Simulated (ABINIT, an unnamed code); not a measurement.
# Excitons of Rb2LiAlF6 (Fm-3m): kernels and approximations, part 3 of 3

Wanted: excitons and ε₂ of Rb2LiAlF6 (Fm-3m).

ABINIT 10.8.3 and the unnamed code; PBEsol and many-body steps on it, plane waves. Known limits of the many-body steps: not at the basis limit; no spin-orbit coupling; coarse k mesh; bindings not settled in the k mesh.

So far. Step 8 (Dielectric constant by perturbation theory): The field response gives a mean ε∞ of 2.17, which the model screening below takes as its input. Step 10 (Empty states on the mesh, 4×4×4 mesh, 55 bands): On this mesh the gap is 7.164 eV.

### Step 11. Denser, shifted k mesh (4×4×4)

This step: Bethe-Salpeter equation on PBEsol with a scissors shift, plane waves, norm-conserving pseudopotentials.

File run.abi:

```
acell 3*1.0 Angstrom
rprim 
  0.000000000000 4.113943000000 4.113943000000
  4.113943000000 0.000000000000 4.113943000000
  4.113943000000 4.113943000000 -0.000000000000
ntypat 4
znucl 37 3 13 9
natom 10
typat 1 1 2 3 4 4 4 4 4 4
xred 
  0.750000000000 0.750000000000 0.750000000000
  0.250000000000 0.250000000000 0.250000000000
  0.500000000000 0.500000000000 0.500000000000
  0.000000000000 -0.000000000000 -0.000000000000
  0.774175000000 0.225825000000 0.225825000000
  0.225825000000 0.225825000000 0.774175000000
  0.225825000000 0.774175000000 0.774175000000
  0.225825000000 0.774175000000 0.225825000000
  0.774175000000 0.225825000000 0.774175000000
  0.774175000000 0.774175000000 0.225825000000
pp_dirpath "pseudos"
pseudos "Rb.upf, Li.upf, Al.upf, F.upf"
ecut 36
ngkpt 4 4 4
nshiftk 1
shiftk 0.11 0.21 0.31
kptopt 3
chksymbreak 0
istwfk *1
occopt 1
irdwfk 1
optdriver 99
bs_calctype 1
mbpt_sciss 3.925 eV
bs_loband 21
nband 41
bs_exchange_term 1
bs_coulomb_term 21
bs_coupling 0
bs_algorithm 2
bs_freq_mesh 0 17 0.1 eV
zcut 0.15 eV
ecuteps 3
ecutwfn 18
inclvkb 2
mdf_epsinf 2.17
irdden 1
bs_haydock_niter 300
bs_haydock_tol -0.02 0
indata_prefix "in"
outdata_prefix "out"
tmpdata_prefix "tmp"
```

Started as:

```sh
$ OMP_NUM_THREADS=1 mpirun -n 4 abinit run.abi > log
```

Numbers of over 12 decimals in the logs are rounded to 6 here.

Output:

```text
.Version 10.8.3 of ABINIT. v10.8.2 released Aug 2026.

 Symmetries : space group Fm -3 m (#225); Bravais cF (face-center cubic)
[... echo of the input left out ...]
== DATASET  1 ==================================================================
-   mpi_nproc: 4, omp_nthreads: 1 (-1 if OMP is not activated)

--- !DatasetInfo
iteration_state: {dtset: 1, }
dimensions: {natom: 10, nkpt: 64, mband: 41, nsppol: 1, nspinor: 1, nspden: 1, mpw: 3449, }
cutoff_energies: {ecut:  18.0, pawecutdg:  -1.0, }
[...]
0.1000   1.3947   0.0001   1.2871   0.0000   1.3682   0.0001
   0.2000   1.3948   0.0002   1.2872   0.0001   1.3683   0.0002
[...]
0.8000   1.3970   0.0009   1.2880   0.0003   1.3701   0.0007
   0.9000   1.3977   0.0010   1.2883   0.0004   1.3707   0.0008

== END DATASET(S) ==============================================================
================================================================================

 -outvars: echo values of variables after computation  --------
           etotal      0.0000000000E+00
            nband          41
             nkpt          64
          spgroup         225
 [... the other variables as echoed above ...]

 Calculation completed.
```

This step gave:

```yaml
direct_gap_of_the_transition_levels: 11.09 eV
transitions_in_the_window: 6656
coulomb_term_of_one_mesh_cell: 0.9093 eV
```

The ε₂ has structure finer than the step of the table below, so its rows give means over 1 eV, whole bins alone (the curve runs from 0 to 16.9 eV). Peaks (eV: height): BSE 10.0: 5.64; no electron-hole interaction 15.1: 2.05; Kohn-Sham, no shift 11.2: 2.05.

Mean over the three Cartesian directions of q; broadening 0.15 eV; transition window only. Limits: finite bands, cutoff and mesh; no spin-orbit coupling; exciton not shown settled in the k mesh. Table of ε₂ by photon energy; means over each step:

```
photon energy (eV)      BSE  no electron-hole interaction  Kohn-Sham, no shift
                 1   9.1e-4                        4.3e-4              0.00115
                 2  0.00194                        8.8e-4              0.00243
                 3  0.00319                       0.00138              0.00407
                 4  0.00491                       0.00198              0.00645
                 5  0.00745                       0.00274               0.0105
                 6   0.0118                       0.00376               0.0191
                 7   0.0205                       0.00524               0.0752
                 8   0.0438                       0.00754                0.435
                 9    0.179                        0.0116                0.709
                10     2.28                        0.0208                 1.30
                11     1.02                        0.0907                 1.90
                12    0.958                         0.465                 1.14
                13    0.851                         0.745                0.645
                14    0.475                          1.35                0.183
                15    0.325                          1.90               0.0334
                16    0.232                          1.07               0.0151
```

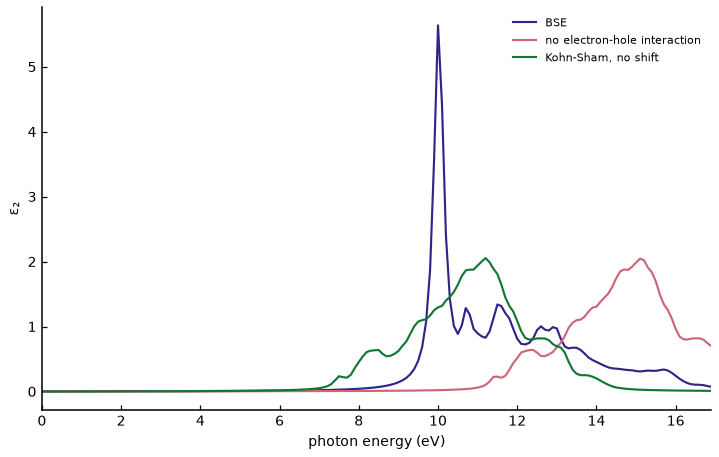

ε₂ against photon energy.

### Step 12. The runs together

```
                           run   mesh  transitions  broadening (eV)  direct gap (eV)  lowest state (eV)  binding (eV)  mesh cell's term (eV)  tallest peak (eV)  height
                      excitons  2×2×2         1008             0.15           11.031              9.185         1.846                  1.908              11.10    5.10
    triplet (no exchange term)  2×2×2          816             0.15           11.031              9.141         1.890                  1.908                  -       -
           beyond Tamm-Dancoff  2×2×2          816             0.15           11.031              9.190         1.841                  1.908              11.10    4.56
               model screening  2×2×2         1008             0.15           11.031                  -             -                  1.819              11.20    5.14
denser, shifted k mesh (4×4×4)  4×4×4         6656             0.15           11.090                  -             -                  0.909              10.00    5.64
```

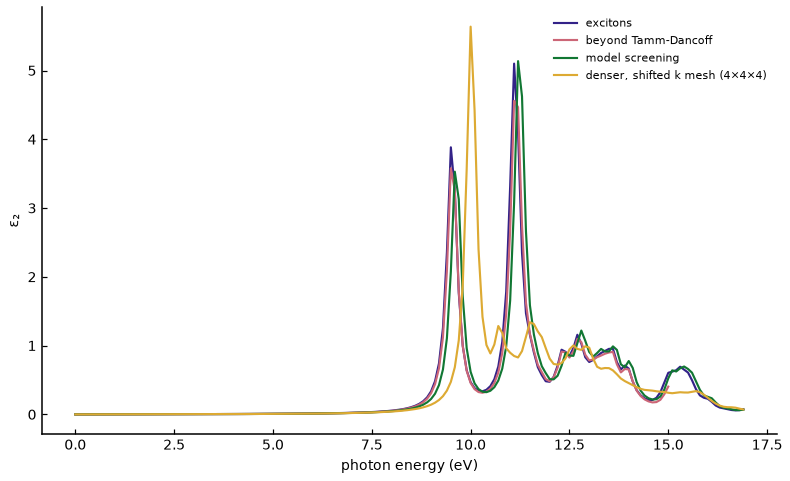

The spectra of the runs.

### Step 13. Outcome

* excitons: lowest state 9.185 eV (not settled in the k mesh)
* triplet (no exchange term): lowest state 9.141 eV (not settled in the k mesh)
* beyond Tamm-Dancoff: lowest state 9.190 eV (not settled in the k mesh)
* model screening: tallest peak 11.2 eV
* denser, shifted k mesh (4×4×4): tallest peak 10.0 eV

In words: On the 2×2×2 mesh the lowest exciton lies at 9.185 eV, 1.846 eV below the direct gap; one cell of the mesh carries a screened Coulomb term of 1.91 eV, so this binding is not shown settled. That state is dark or weak; the first strong one lies at 9.523 eV. Bindings below are those of the lowest state. Triplet (no exchange term), against «excitons (2×2×2)»: the lowest state moves by −0.045 eV (keys changed: bs_loband, nband, bs_exchange_term and bs_freq_mesh). Triplets are dark. Beyond Tamm-Dancoff, against «excitons (2×2×2)»: the lowest state stays within 0.01 eV (keys changed: bs_loband, nband, bs_coupling and bs_freq_mesh). Model screening, against «excitons (2×2×2)»: the tallest peak goes from 11.10 eV to 11.20 eV (keys changed: bs_coulomb_term, bs_algorithm, irdscr, mdf_epsinf, irdden, bs_haydock_niter and bs_haydock_tol). Denser, shifted k mesh (4×4×4), against «model screening (2×2×2)»: the tallest peak goes from 11.20 eV to 10.00 eV (keys changed: ngkpt, shiftk, kptopt, bs_loband, nband, ecuteps and the band window). For «beyond Tamm-Dancoff» the program prints the energy to 0.01 eV alone, so further digits and smaller shifts mean nothing. A rigid shift treats all transitions alike. In the G0W0 table the openings from the upper filled bands to the empty bands at the same k run from +3.92 to +4.27 eV (median +4.27), where the shift is +3.92 eV, so peaks stand off by such differences. Lines within a few meV of each other can be one level split by numerical noise, or distinct levels. Screening is static and electronic alone, and only transitions inside the band window count. The 2×2×2 mesh is coarse for this cell, which bears on the long-range parts of exchange and screening. The many-body steps are scalar-relativistic: spin-orbit coupling is not in them.

[Paths, hosts, dates, memory and timing lines, banners, echoed tables and standing remarks are left out of the program output.]

[Logs are printed without paths, hosts, clocks, repeated set-up lines and the standing remarks that a program may print on its own settings, such as how far it seeks lower states.]

[Runs of the session that timed out or met a known fault of the program may be left out.]

[Hosts, paths, dates, database ids (printed as entryN), source tags and the programs' standing remarks are cut or masked in the printed files.]

[G0W0 gaps are taken among the corrected bands and points alone; a level outside them can change the order at an edge.]

[Where the unnamed code stands beside ABINIT at settings called matched, ABINIT's density can come from a denser mesh and the files from another edition; pairs whose starting gaps differed by over 0.03 eV were left out, so agreement reads better than it is.]
